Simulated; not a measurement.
Co2NiSe4, space group C2/m: site moment.

Method: LDA with U = 2.1 eV on Co d and U = 3.6 eV on Ni d; plane-wave spin-polarised DFT, collinear, default PAW files, self-consistent single point. Run with cutoff 420 eV, 8×4×4 k-mesh, Fermi-Dirac occupations, smearing width 0.05 eV, search for lower states off, initial order antiferro q=(0,1/2,0) +--++-, supercell matrix ([1, 0, 0], [0, 2, 0], [0, 0, 1]), start orbitals matrices of the lowest run so far, PAW set soft 2, starting moments on Co and Ni, summing to 0 μB. The program's warnings: filled band counts differ across k points and seeded moment not kept. Functional: LDA with U = 2.1 eV on Co d and U = 3.6 eV on Ni d. The state is antiferromagnetic and need not be the lowest. The cell is a computed entry of a database, at its computed volume; whether it is the phase that this substance takes at low temperature was not checked, so the results belong to this structure alone. The program's own search for lower states was off in the run that this rests on. This state has no gap, for one spin at least. Whether the real crystal is a metal was not checked: correlation or a distortion that this level or cell lacks can open a gap in such compounds, and a U can create order in a metal.

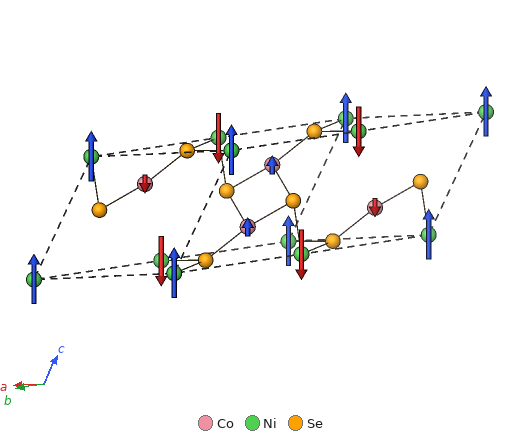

Site moment as arrows, the longest 0.552 μB. Up and down stand for the sign. Arrows give size and sign along the axis of quantisation, drawn up and down the page. Each arrow also spans its atom, so small moments look longer than they are. The two directions have two colours. Bonds to atoms that aren't drawn are left out. Some periodic images of atoms are drawn too.

Read off the main features.

Opposed moments of equal size cancel, so the cell has no net moment. Symmetry leaves 4 kinds of site among the 14 atoms, and equivalent atoms carry values of equal size. Of the site moment by atom, the largest in size is 0.552 μB, on Ni5.

Site moment by atom:

```csv
atom,site moment (μB)
Co1,-0.092
Co2,0.092
Co3,0.092
Co4,-0.092
Ni5,0.552
Ni6,-0.552
Se7,0.011
Se8,-0.011
Se9,-0.011
Se10,0.011
Se11,0.004
Se12,-0.004
Se13,-0.004
Se14,0.004
```

Measured cost: 96 s on 4 threads of Arm Neoverse V2, shared host (SCF, LDA+U, spin-polarised, Co2NiSe4, 14 atoms, k-mesh 8×4×4, cutoff 420 eV).

[Logs and program files are shortened in this print: banners, set-up blocks, solver, clock and traceback lines can be left out without a mark of their own.]

[Logs are printed without paths, hosts, clocks, repeated set-up lines and the standing remarks that a program may print on its own settings, such as how far it seeks lower states.]

[Hosts, paths, dates, database ids (printed as entryN), source tags and the programs' standing remarks are cut or masked in the printed files.]

[Where a cell is said to come from a database of computed structures, the database is the Materials Project.]
